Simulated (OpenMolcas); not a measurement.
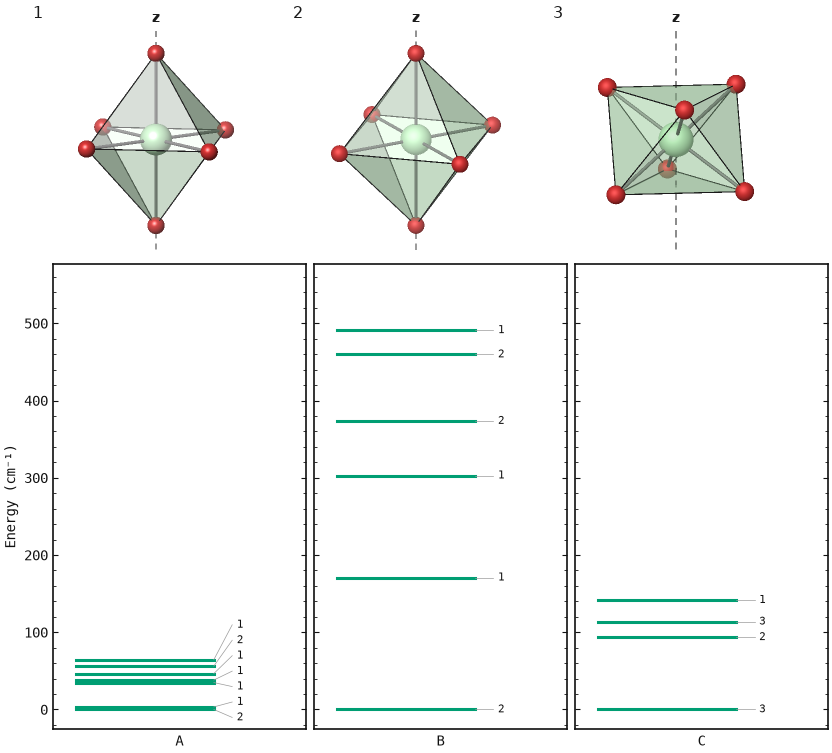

Nd²⁺ (4f⁴) among point charges in three arrangements (top) and its lowest levels in each (bottom, numbers are degeneracies). The calculation used state-averaged CASSCF, active space 4 electrons in the shell 4f, basis ANO-RCC-VDZP, DKH2 scalar Hamiltonian, spin-orbit coupling by RASSI with atomic mean-field integrals (OpenMolcas).

(1) 6 point charges of −1 e at 2.73 Å, arranged as: octahedron (Oh)
(2) 6 point charges of −0.5 e at 2.82 Å, arranged as: tetragonal octahedron (D4h), axial distortion 1.03
(3) 6 point charges of −1.5 e at 2.52 Å, arranged as: trigonal antiprism (D3d), axial distortion 1.06

**Match the level schemes to the arrangements.**

A is (2). The ground level is E, doubly degenerate, 98 % from states of spin multiplicity 5, effective J = 4.00, with |mJ| = 3 the largest share (90 %). Its principal g values are 0.00, 0.00 and 3.12, easy-axis. The next level lies at 3.3 cm⁻¹ (B₂). B is (3). The ground level is E, doubly degenerate, 98 % from states of spin multiplicity 5, effective J = 4.01, with |mJ| = 4 the largest share (92 %). Its principal g values are 0.00, 0.00 and 4.29, easy-axis. The next level lies at 171 cm⁻¹ (A₁). C is (1). The ground level is T₂, 3-fold degenerate, 98 % from states of spin multiplicity 5, effective J = 4.00, with |mJ| = 3 the largest share (58 %). The next level lies at 94 cm⁻¹ (E).

Note: high states of lower spin left out of the spin-orbit mixing; point charges have no covalency; spin-free states above about 34,000 cm⁻¹ are left out of the spin-orbit step.

Time and hardware: 3 timed runs behind this took 52 to 81 s of wall time each, on one thread (processor not recorded).
